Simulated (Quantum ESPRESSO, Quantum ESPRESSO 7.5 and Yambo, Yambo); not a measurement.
## Mg2Si (Fm-3m): a self-consistent loop beyond G0W0, cycle by cycle

How far does self-consistency move the gap of Mg2Si (Fm-3m)?

Method: PBE and many-body steps on it, plane waves, in Quantum ESPRESSO 7.5 and Yambo 5.3.0.

### Step 1. Starting point

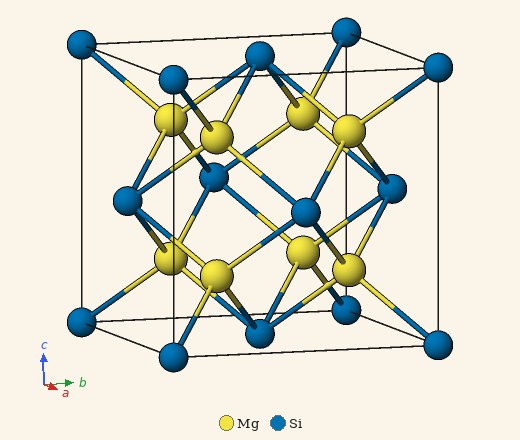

Start, viewed slightly off an axis; magnesium yellow, silicon blue. This picture shows the conventional cell, with its axes. Some periodic images of atoms are drawn too.

The cell and positions come from the Crystallography Open Database and are kept as given unless a step says otherwise.

### Step 2. Empty states on the mesh, 4×4×4 mesh, 106 bands

This step: Quantum ESPRESSO 7.5; DFT, PBE, plane waves, norm-conserving pseudopotentials.

The sums over transitions need many empty states on a uniform mesh; this step solves for them.

Contents of pw.in:

```
&control
  calculation = 'nscf'
  prefix = 'x'
  outdir = 'o'
  pseudo_dir = 'pseudo'
/
&system
  ibrav = 0
  nat = 3
  ntyp = 2
  ecutwfc = 76.0
  nbnd = 106
  force_symmorphic = .true.
/
&electrons
  conv_thr = 1e-9
  electron_maxstep = 80
  diago_full_acc = .true.
  diago_thr_init = 5e-6
/
ATOMIC_SPECIES
  Mg 24.305 Mg.upf
  Si 28.085 Si.upf
CELL_PARAMETERS angstrom
  -0.0000000000 3.1750000000 3.1750000000
  3.1750000000 -0.0000000000 3.1750000000
  3.1750000000 3.1750000000 -0.0000000000
ATOMIC_POSITIONS crystal
  Mg 0.2500000000 0.2500000000 0.2500000000
  Mg 0.7500000000 0.7500000000 0.7500000000
  Si 0.0000000000 0.0000000000 0.0000000000
K_POINTS automatic
  4 4 4 0 0 0
```

Started as:

```bash
> OMP_NUM_THREADS=1 mpirun -n 8 pw.x -nk 4 -in pw.in > pw.out
```

The log of the run:

```text
Program PWSCF v.7.5 starts

     This program is part of the open-source Quantum ESPRESSO suite
     for quantum simulation of materials; please cite
         "P. Giannozzi et al., J. Phys.:Condens. Matter 21 395502 (2009);
         "P. Giannozzi et al., J. Phys.:Condens. Matter 29 465901 (2017);
         "P. Giannozzi et al., J. Chem. Phys. 152 154105 (2020);
     in publications or presentations arising from this work. More details at

     Atomic positions and unit cell read from directory:
     o/x.save/

     Message from routine setup:
[...]
70.9570  72.1438

          k =-0.3536-0.3536 0.3536 (  4850 PWs)   bands (ev):

[...]
62.6214  63.4409  64.6307  64.6307  66.3422  66.3422  66.8652  66.9071
    67.2555  67.2555  68.8180  68.8180  68.9489  69.5212  69.5212  71.3070
    72.4352  73.2392

          k = 0.3536 0.0000 0.0000 (  4833 PWs)   bands (ev):

     [... further k-points ...]

     highest occupied, lowest unoccupied level (ev):     5.8639    6.0666

     XML data file, pseudopotentials, collected wavefunctions

=------------------------------------------------------------------------------=
   JOB DONE.
=------------------------------------------------------------------------------=
```

The job ended after 4 s (8 MPI ranks of Arm Neoverse V2, shared host; peak memory 0.54 GiB).

This step gave:

| Item | Value |
| --- | --- |
| gap | 0.2027 eV |
| k of the valence top | 0, 0, 0 |
| k of the conduction bottom | 0, -0.5, -0.5 |
| least direct gap | 1.861 eV |
| k points computed | 8 |
| lowest point of the top converged band, above the valence top | 63.9215 eV |

On this mesh the gap is 0.203 eV.

The density comes from a self-consistent run that is not shown.

### Step 3. Conversion and set-up

This step: Yambo 5.3.0; conversion and set-up on PBE, plane waves, norm-conserving pseudopotentials.

The states are converted to the many-body program's format and the q mesh is built.

Started as:

```bash
> (cd o/x.save; p2y > p2y.log; mv SAVE ../..); yambo > setup.log
```

The log of the run:

```text
 Yambo, version 5.3.0

 [02] CORE Variables Setup
 =========================

  [02.01] Unit cells
  ==================

  Cell kind             :  FCC
  Atoms in the cell     :  Mg  Si
  number of Mg atoms    :  2
  number of Si atoms    :  1

  List of atomic masses
  Mass of Mg    :  24.30500
  Mass of Si    :  28.08500

  List of atomic coordinates    : [cc]
  Mg1       :  2.999940  2.999940  2.999940  order 1
  Mg2       :  8.999821  8.999821  8.999821  order 2
  Si1       :  0.000000  0.000000  0.000000  order 3

[...]
==========================================

 IBZ Q-points                                      :   8
 BZ  Q-points                                      :   64

 K/Q-points units:
 rlu = crystal or reduced units; cc = cartesian coordinates; iku = interal k-units

 Q [1]          [rlu]:  0.000000  0.000000  0.000000
 Q [2]          [rlu]: -0.54531E-17 -0.54531E-17  0.25000
 Q [3]          [rlu]:  0.10906E-16  0.10906E-16 -0.50000
[...]
Q [7]          [rlu]: -0.14976E-16 -0.50000     -0.50000
 Q [8]          [rlu]:  0.250000 -0.500000 -0.250000

  [03.01] X indexes
  =================

   [03.01.01] Sigma indexes
   ========================

 [06] Game Over & Game summary
```

### Step 4. G0W0

G0W0 replaces the xc potential by the self-energy, built once from these orbitals. Only a window of levels is corrected, while the sums run over the empty bands that the input names.

This step: G0W0 on PBE, plane waves, norm-conserving pseudopotentials.

Contents of gw1.in:

```
HF_and_locXC
gw0
dyson
ppa
em1d
rim_cut
RandQpts= 1000000
RandGvec= 1 RL
EXXRLvcs= 76 Ry
VXCRLvcs= 304 Ry
Chimod= "HARTREE"
% BndsRnXp
 1 | 106 |
%
NGsBlkXp= 9 Ry
% LongDrXp
 1 | 1 | 1 |
%
% GbndRnge
 1 | 106 |
%
DysSolver= "n"
ExtendOut
PPAPntXp= 27.21138 eV
% QPkrange
 1 | 1 | 11 | 14 |
 7 | 7 | 11 | 14 |
%
```

Started as:

```bash
> OMP_NUM_THREADS=1 mpirun -n 8 yambo -F gw1.in -J gw1 -C gw1 > gw1.log
```

The log of the run:

```text
 Yambo, version 5.3.0

 [02] CORE Variables Setup
 =========================

  [... cell, symmetries and grids as in the set-up ...]

  [02.05] Energies & Occupations
  ==============================

  [X] === General ===
  [X] Electronic Temperature                        :  0.000000  0.000000 [eV K]
  [X] Bosonic    Temperature                        :  0.000000  0.000000 [eV K]
  [X] Finite Temperature mode                       : no
  [X] El. density                                   :  0.37493E+24 [cm-3]
  [X] Fermi Level                                   :  5.863858 [eV]

  [X] === Gaps and Widths ===
  [X] Conduction Band Min                           :  0.202745 [eV]
  [X] Valence Band Max                              :  0.000000 [eV]
  [X] Filled Bands                                  :  12
  [X] Empty Bands                                   :   13  106
  [X] Direct Gap                                    :  1.861212 [eV]
  [X] Direct Gap localized at k                     :  1
  [X] Indirect Gap                                  :  0.202745 [eV]
  [X] Indirect Gap between kpts                     :   1   7
  [X] Last valence band width                       :  2.659366 [eV]
  [X] 1st conduction band width                     :  2.470837 [eV]

 [03] Transferred momenta grid and indexing
 ==========================================

 IBZ Q-points                                      :   8
 BZ  Q-points                                      :   64

 K/Q-points units:
 rlu = crystal or reduced units; cc = cartesian coordinates; iku = interal k-units

 Q [1]          [rlu]:  0.000000  0.000000  0.000000
 Q [2]          [rlu]: -0.54531E-17 -0.54531E-17  0.25000
 Q [3]          [rlu]:  0.10906E-16  0.10906E-16 -0.50000
 Q [4]          [rlu]:  0.74882E-17  0.25000      0.25000
 Q [5]          [rlu]:  0.17297E-16  0.25000      0.50000
 Q [6]          [rlu]:  0.10906E-16  0.25000     -0.25000
 Q [7]          [rlu]: -0.14976E-16 -0.50000     -0.50000
 Q [8]          [rlu]:  0.250000 -0.500000 -0.250000

 [04] Coloumb potential Random Integration (RIM)
 ===============================================

  [04.01] RIM initialization
  ==========================

  * Diagonal components only detected *

  8 x (sBL volume)        :  0.071778 [a.u.]
  sBZ random points       :  1000000
  Points outside the sBZ  :   7968281
  RL volume               :  0.574225 [a.u.]
  Integrated volume       :  0.576510 [a.u.]

  [04.02] RIM integrals
  =====================

  Gamma point sphere radius             :  0.075384 [a.u.]
  Points outside the sphere             :   800476
  [Int_sBZ(q=0) 1/q^2]*(Vol_sBZ)^(-1/3) =:  7.776341
                                 should be <:  7.795600

  Summary of Coulomb integrals for non-metallic bands |Q|[au] RIM/Bare

  Q [1] 0.100000E-4 0.997530 * Q [2] 0.226729 1.068569
  Q [4] 0.261805 1.067204 * Q [6] 0.370248 1.029847
  Q [5] 0.434154 1.022730 * Q [3] 0.453459 1.020753
  Q [7] 0.523609 1.017560 * Q [8] 0.585413 1.014308

 [05] Dipoles
 ============

  [05.01] Setup: observables and procedures
  =========================================

 [06] Dynamic Dielectric Matrix (PPA)
 ====================================

 [SLK-Inversion]  Pools        :  2
 [SLK-Inversion]  BLACS grid   :  2  2

 [WR./gw1//ndb.pp]---------------------------------------------------------------
  Brillouin Zone Q/K grids (IBZ/BZ)                :    8   64    8   64
  RL vectors                                       :   5817 [WF]
  Coulomb cutoff potential                         : none
  Electronic Temperature                           :  0.000000 [K]
  Bosonic    Temperature                           :  0.000000 [K]
  PPA    diel. fun.  energies                      : Perdew, Burke & Ernzerhof(X)+Perdew, Burke & Ernzerhof(C)
  wavefunctions                                    : Perdew, Burke & Ernzerhof(X)+Perdew, Burke & Ernzerhof(C)
  Global Gauge                                     : length
  X matrix size                                    :  229
  X band range                                     :    1  106
  X e/h energy range                               : -1.000000 -1.000000 [eV]
  X Time ordering                                  : R
  X Hxc Kernel                                     : HARTREE
  X Drude frequency                                :  0.000000  0.000000
  X poles                                          :  100.0000 [o/o]
  RL vectors in the sum                            :   5817
  [r,Vnl] included                                 : yes
  Field direction                                  :  0.577350E-5  0.577350E-5  0.577350E-5
  BZ energy Double Grid                            : no
  BZ energy DbGd points                            : 0
  BZ Q point size factor                           : -1.000000
  X Optical Averaged directions                    : none

 [07] Local Exchange-Correlation + Non-Local Fock
 ================================================

 [VXC] Plane waves :   38781
 [EXS] Plane waves :   4957

 QP @ state[ 1 ] K range:  1  1
 QP @ state[ 1 ] b range:  11  14
 QP @ state[ 2 ] K range:   7   7
 QP @ state[ 2 ] b range:  11  14

 [xc] Functional : Perdew, Burke & Ernzerhof(X)+Perdew, Burke & Ernzerhof(C)
 [xc] LIBXC used to calculate xc functional
  PP Number of Atomic Species                      :  2
  NLCC RL compoments                               :   38781
  PP Number of Atomic Species                      :  2
  NLCC RL compoments                               :   38781

 [xc] E_xc :  -17.07147 [Ha]
      E_xc :  -34.14294 [Ry]

  Local XC kind (lXC) : Perdew, Burke & Ernzerhof(X)+Perdew, Burke & Ernzerhof(C)
  Non-Local XC kind (nlXC) : Hartree-Fock

  Corrections @ K [1] :  [eV]
 <11|nlXC|11> = -11.28499  0.63044E-18 <11|lXC|11> = -10.07632 -0.47204E-16
 <12|nlXC|12> = -11.28471  0.35041E-17 <12|lXC|12> = -10.07632 -0.18882E-15
 <13|nlXC|13> = -5.185837  0.70840E-19 <13|lXC|13> = -9.238958 -0.94404E-16
 <14|nlXC|14> = -5.462732 -0.35710E-17 <14|lXC|14> = -9.525663  0.47204E-16

  Corrections @ K [7] :  [eV]
 <11|nlXC|11> = -11.85468  0.46686E-17 <11|lXC|11> = -9.783833  0.59009E-16
 <12|nlXC|12> = -11.85469  0.47120E-17 <12|lXC|12> = -9.783830  0.70806E-16
 <13|nlXC|13> = -4.453222  0.24531E-18 <13|lXC|13> = -7.735275 -0.32453E-16
 <14|nlXC|14> = -5.995902 -0.66200E-18 <14|lXC|14> = -9.451216  0.59006E-16

 [08] Dyson equation: Newton solver
 ==================================

  [08.01] G0W0 (W PPA)
  ====================

  [  GW  ] Bands range     :    1  106
  [GW/PPA] G damping       :  0.100000 [eV]

  QP @ state[ 1 ] K range:  1  1
  QP @ state[ 1 ] b range:  11  14
  QP @ state[ 2 ] K range:   7   7
  QP @ state[ 2 ] b range:  11  14

   Sc/G bands                                       :    1  106
   Sc/G damping                                     :  0.100000 ev
   Sc bands terminator                              : no
   Sx RL components                                 :   4957

   QP @ state[ 1 ] K range                          :  1  1
   QP @ state[ 1 ] b range                          :  11  14
   QP @ state[ 2 ] K range                          :   7   7
   QP @ state[ 2 ] b range                          :  11  14
   GF energies kind                                 : Perdew, Burke & Ernzerhof(X)+Perdew, Burke & Ernzerhof(C)
   GF WF`s kind                                     : Perdew, Burke & Ernzerhof(X)+Perdew, Burke & Ernzerhof(C)
   Xs energies kind                                 : Perdew, Burke & Ernzerhof(X)+Perdew, Burke & Ernzerhof(C)
   Xs WF`s kind                                     : Perdew, Burke & Ernzerhof(X)+Perdew, Burke & Ernzerhof(C)

 [11] Game Over & Game summary
```

This step gave:

```
G0W0 gap on the points computed              : 0.6076 eV
starting gap on the mesh                     : 0.2027 eV
k of the valence top                         : 0, 0, 0
k of the conduction bottom                   : 0, -0.5, -0.5
least direct G0W0 gap on the computed points : 2.354 eV
Z at the valence top                         : 0.7594
Z at the conduction bottom                   : 0.7813
```

The gap on the mesh goes from 0.20 eV to 0.61 eV, a correction of +0.40 eV.

### Step 5. evGW0, cycle 1

This step: evGW0 on PBE, plane waves, norm-conserving pseudopotentials.

gw3.in, as its differences from gw1.in of step 4:

```diff
@@ -25,4 +25,4 @@
 % QPkrange
- 1 | 1 | 11 | 14 |
- 7 | 7 | 11 | 14 |
+ 1 | 8 | 9 | 17 |
 %
+GfnQPdb= "E < ./gw2/ndb.QP"
```

Started as:

```bash
> OMP_NUM_THREADS=1 mpirun -n 8 yambo -F gw3.in -J gw3,gw1_W -C gw3 > gw3.log
```

The log of the run:

```text
 Yambo, version 5.3.0

 [02] CORE Variables Setup
 =========================

  [... cell, symmetries and grids as in the set-up ...]

  [02.05] Energies & Occupations
  ==============================

  [X] === General ===
  [X] Electronic Temperature                        :  0.000000  0.000000 [eV K]
  [X] Bosonic    Temperature                        :  0.000000  0.000000 [eV K]
  [X] Finite Temperature mode                       : no
  [X] El. density                                   :  0.37493E+24 [cm-3]
  [X] Fermi Level                                   :  5.863858 [eV]

  [X] === Gaps and Widths ===
  [X] Conduction Band Min                           :  0.202745 [eV]
  [X] Valence Band Max                              :  0.000000 [eV]
  [X] Filled Bands                                  :  12
  [X] Empty Bands                                   :   13  106
  [X] Direct Gap                                    :  1.861212 [eV]
  [X] Direct Gap localized at k                     :  1
  [X] Indirect Gap                                  :  0.202745 [eV]
  [X] Indirect Gap between kpts                     :   1   7
  [X] Last valence band width                       :  2.659366 [eV]
  [X] 1st conduction band width                     :  2.470837 [eV]

 [03] Transferred momenta grid and indexing
 ==========================================

 IBZ Q-points                                      :   8
 BZ  Q-points                                      :   64

 K/Q-points units:
 rlu = crystal or reduced units; cc = cartesian coordinates; iku = interal k-units

 Q [1]          [rlu]:  0.000000  0.000000  0.000000
 Q [2]          [rlu]: -0.54531E-17 -0.54531E-17  0.25000
 Q [3]          [rlu]:  0.10906E-16  0.10906E-16 -0.50000
[...]
[G+QP] Direct Gap localized at k                  :  1
  [G+QP] Indirect Gap                               :  0.607604 [eV]
  [G+QP] Indirect Gap between kpts                  :   1   7
  [G+QP] Last valence band width                    :  2.661904 [eV]
  [G+QP] 1st conduction band width                  :  2.452142 [eV]

  [coarse-grid] Minimum Bare Gap        [ev]:  0.202745
  [coarse-grid] Minimum Gap Correction  [ev]:  0.404859

  Eqp @ K [1]
  -71.94579 -71.94286 -40.52558 -40.52558 -40.52558 -40.51194 -40.51194 -40.51194
   -8.64529    -0.311932E-4 -0.110224E-3   0.00000      2.35394      3.24678      3.24676      3.24678
    6.27473   6.38703   7.23075   8.09945   8.09945   8.09945  12.19661  18.28284
  Eqp @ K [2]
[...]
Eqp @ K [3]
[...]
Eqp @ K [4]
[...]
Eqp @ K [5]
[...]
[... 2 further k-points ...]
  Eqp @ K [8]
[...]
-6.677626 -3.632261 -3.632258 -2.661904  3.059746  4.199020  4.198814  4.447738
    8.89305   9.31329   9.32746  11.37629  12.91346  12.92510  13.84944  13.84944

 [07] Dipoles
 ============

  [07.01] Setup: observables and procedures
  =========================================

 [08] Dynamic Dielectric Matrix (PPA)
 ====================================

   Sc/G bands                                       :    1  106
   Sc/G damping                                     :  0.100000 ev
   Sc bands terminator                              : no
   Sx RL components                                 :   4957

   QP @ state[ 1 ] K range                          :   1   8
   QP @ state[ 1 ] b range                          :   9  17
   GF energies kind                                 : Perdew, Burke & Ernzerhof(X)+Perdew, Burke & Ernzerhof(C)+ E < ./gw2/ndb.QP + @E Fit
   GF WF`s kind                                     : Perdew, Burke & Ernzerhof(X)+Perdew, Burke & Ernzerhof(C)
   Xs energies kind                                 : Perdew, Burke & Ernzerhof(X)+Perdew, Burke & Ernzerhof(C)
   Xs WF`s kind                                     : Perdew, Burke & Ernzerhof(X)+Perdew, Burke & Ernzerhof(C)

 [13] Game Over & Game summary
```

Numbers from this step:

```yaml
quasiparticle_gap_on_the_mesh: 0.6377 eV
gap_of_the_density_functional_on_the_mesh: 0.2027 eV
k_of_the_valence_top: 0, 0, 0
k_of_the_conduction_bottom: 0, -0.5, -0.5
least_direct_quasiparticle_gap_on_the_computed_points: 2.411 eV
z_at_the_valence_top: 0.7629
z_at_the_conduction_bottom: 0.7891
```

Against G0W0 in Yambo (4×4×4 mesh, 106 bands, screening to 122.5 eV, Godby-Needs plasmon pole), the gap moves by +0.030 eV.

The program's own table gives 0.723 eV, which is too large where the input levels are shifted: this version takes Σc at the unshifted level E₀, yet steps from the shifted one. The value above is the Newton step from E₀, E₀ + Z(Σc + Σx − Vxc), rebuilt from the printed columns.

### Step 6. evGW0, cycle 2

The corrected levels of the last cycle go back in.

gw4.in, as its differences from gw3.in of step 5:

```diff
@@ -27,2 +27,2 @@
 %
-GfnQPdb= "E < ./gw2/ndb.QP"
+GfnQPdb= "E < ./gw3_fix/ndb.QP"
```

Started as:

```bash
> OMP_NUM_THREADS=1 mpirun -n 8 yambo -F gw4.in -J gw4,gw1_W -C gw4 > gw4.log
```

The log of the run:

```text
 Yambo, version 5.3.0

 [02] CORE Variables Setup
 =========================

  [... cell, symmetries and grids as in the set-up ...]

  [02.05] Energies & Occupations
  ==============================

  [X] === General ===
  [X] Electronic Temperature                        :  0.000000  0.000000 [eV K]
  [X] Bosonic    Temperature                        :  0.000000  0.000000 [eV K]
  [X] Finite Temperature mode                       : no
  [X] El. density                                   :  0.37493E+24 [cm-3]
[...]
Sx RL components                                 :   4957

   QP @ state[ 1 ] K range                          :   1   8
   QP @ state[ 1 ] b range                          :   9  17
   GF energies kind                                 : Perdew, Burke & Ernzerhof(X)+Perdew, Burke & Ernzerhof(C)+ E < ./gw2/ndb.QP + @E Fit+ E < ./gw3_fix/
   GF WF`s kind                                     : Perdew, Burke & Ernzerhof(X)+Perdew, Burke & Ernzerhof(C)
   Xs energies kind                                 : Perdew, Burke & Ernzerhof(X)+Perdew, Burke & Ernzerhof(C)
   Xs WF`s kind                                     : Perdew, Burke & Ernzerhof(X)+Perdew, Burke & Ernzerhof(C)

 [13] Game Over & Game summary
```

Numbers from this step:

```
quasiparticle gap on the mesh                         : 0.6469 eV
gap of the density functional on the mesh             : 0.2027 eV
k of the valence top                                  : 0, 0, 0
k of the conduction bottom                            : 0, -0.5, -0.5
least direct quasiparticle gap on the computed points : 2.417 eV
```

Against the cycle before, the gap moves by +0.009 eV.

The program's own table gives 0.739 eV, which is too large where the input levels are shifted: this version takes Σc at the unshifted level E₀, yet steps from the shifted one. The value above is the Newton step from E₀, E₀ + Z(Σc + Σx − Vxc), rebuilt from the printed columns.

(Continued in part 2 of 2.)

[Paths, hosts, dates, memory and timing lines, banners, echoed tables and standing remarks are left out of the program output.]

[Logs are printed without paths, hosts, clocks, repeated set-up lines and the standing remarks that a program may print on its own settings, such as how far it seeks lower states.]

[Runs of the session that timed out or met a known fault of the program may be left out.]

[Hosts, paths, dates, database ids (printed as entryN), source tags and the programs' standing remarks are cut or masked in the printed files.]
